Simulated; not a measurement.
# Al₃Os₂ in the zone of its parent lattice

Al₃Os₂ (space group I4/mmm, No. 139); a = 3.108 Å and c = 14.141 Å. The primitive cell is 5 times as large as that of a simpler lattice with one atom a cell, if the elements that take turns on its sites are counted as one. Each dot is a state; its area is the share of a small-cell state that it holds at that k. Taken from an LDA calculation by the program (a plane-wave cutoff of 420 eV and 16 × 16 × 16 k-points). Zero is the Fermi level. Labels are those of the small cell's zone, taken as ideal and cubic; the true cell is far from cubic, so points that a cubic lattice makes alike can differ here.

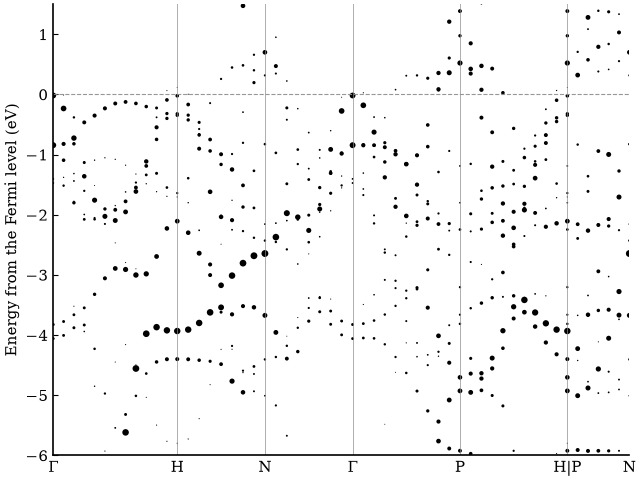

Levels that hold at least 0.8 of a state, those at one energy counted together, carry 2 % of the filled weight down to −5.0 eV, fragments under one half 78 %. Levels that share a state thus hold most of the filled weight in this range. Deeper bands aren't counted, and may be mixed less or more.

**Why are some of the bands faint?** The true cell is five times as large, so five wave vectors of the small cell fold onto one, and the order mixes their states. A state's shares over them add up to one. A state that is faint here has its weight at the others.

At this cell the functional itself gives a pressure of −5 GPa. The run has no spin–orbit coupling, which matters for Os. The run says nothing on whether this crystal structure is the stable one.

Measured cost: 16 s on 4 threads of Intel Xeon Platinum 8488C (Sapphire Rapids), shared host (SCF, states at listed k-points, bands and DOS, LDA, Al3Os2, 5 atoms, k-mesh 16×16×16, cutoff 420 eV, dense mesh 22×22×22).
